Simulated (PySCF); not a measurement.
# CH4S (methanethiol) at B3LYP/STO-3G

What is the vertical ionisation energy of CH4S (methanethiol) at B3LYP/STO-3G? 

The calculation is run with PySCF 2.14.0.

5 further runs of the same task are left out: 5 set aside as unsound or not needed.

**Experimental background.**

NIST CCCBDB quotes, for the gas: vertical ionisation energy 9.44 eV.

The runs below are set against these values where they give the same quantity.

### Step 1. The system as given

The species is CH4S (6 atoms), meant as a singlet with charge 0. As SMILES, `CS`. Geometry: relaxed at PBE0-D4/def2-TZVP.

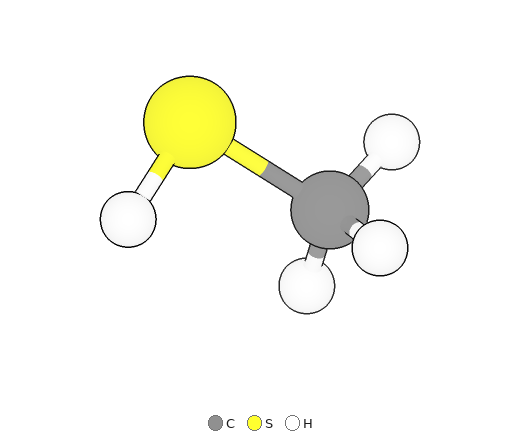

Viewed from a chosen angle; carbon grey, sulfur yellow, hydrogen white.

### Step 2. The energy at B3LYP/STO-3G

run.py reads:

```python
from pyscf import gto, dft

mol = gto.M(
    atom='''
C     -0.273500    -0.533867    -0.708855
S      1.067695     0.079274     2.369187
H     -2.236718     0.076269    -0.812601
H     -0.206812    -2.576358    -0.967389
H      0.829665     0.352472    -2.203742
H      0.819650     2.602247     2.323399
''',
    unit='bohr',
    max_memory=1860,
    verbose=3,
    basis='sto-3g',
    spin=0,
)

mf = dft.RKS(mol, xc='b3lyp')
mf.conv_tol = 1e-10
mf.grids.level = 5
mf.kernel()
if not mf.converged:
    mf = mf.newton().run(mf.mo_coeff, mf.mo_occ)

etot = mf.e_tot
print('E = %.10f Eh' % etot)
```

On the command line:

```console
OMP_NUM_THREADS=1 python run.py
```

What it wrote:

```text
converged SCF energy = -433.806679843641
E = -433.8066798436 Eh
```

Run time: 2.4 s. Hardware: 1 thread of Arm Neoverse V2, shared host; peak memory 0.19 GiB.

### Step 3. The doublet cation at the same level

run.py reads:

```python
from pyscf import gto, dft

molecule = gto.M(
    atom='''
C       -0.144730      -0.282510      -0.375110
S        0.565000       0.041950       1.253720
H       -1.183620       0.040360      -0.430010
H       -0.109440      -1.363350      -0.511920
H        0.439040       0.186520      -1.166170
H        0.433740       1.377050       1.229490
''',
    basis='sto-3g',
    spin=1,
    verbose=3,
    charge=1,
    max_memory=1860,
)

mf = dft.UKS(molecule, xc='b3lyp')
mf.grids.level = 5
mf.conv_tol = 1e-10
mf.kernel()
if not mf.converged:
    mf = mf.newton().run(mf.mo_coeff, mf.mo_occ)

e_final = mf.e_tot
print('E(%s) = %.9f' % ('B3LYP', e_final))
```

On the command line:

```console
OMP_NUM_THREADS=1 python run.py
```

What it wrote:

```text
converged SCF energy = -433.543837972911  <S^2> = 0.75175975  2S+1 = 2.001759
E(B3LYP) = -433.543837973
```

Wall time 4.5 s (1 thread of Arm Neoverse V2, shared host); peak memory 0.2 GiB.

### Step 4. What came out

Level: B3LYP/STO-3G.

```
                                          quantity          value
                        singlet CH4S: total energy  -433.80668 Eh
                       singlet CH4S: dipole moment         0.93 D
                         singlet CH4S: HOMO energy       -3.15 eV
                         singlet CH4S: LUMO energy        6.77 eV
                       singlet CH4S: HOMO–LUMO gap        9.92 eV
                      doublet cation: total energy  -433.54384 Eh
doublet cation: HOMO energy (highest over α and β)      -15.16 eV
 doublet cation: LUMO energy (lowest over α and β)      -11.00 eV
                              doublet cation: ⟨S²⟩          0.752
vertical ionisation energy (to the doublet cation)       7.152 eV
```

Removing an electron at fixed nuclei costs 7.15 eV (165 kcal/mol). −ε(HOMO) before ionisation, 3.15 eV, is 4.00 eV below this ionisation energy. The measured vertical value is 9.44 eV (NIST CCCBDB): this level is 2.29 eV (24 %) too low. In a minimal basis such a difference can be off by several eV, whatever the method. Mulliken charges (doublet cation) run from -0.31 on C1 to +0.65 on S2; they depend strongly on the basis.
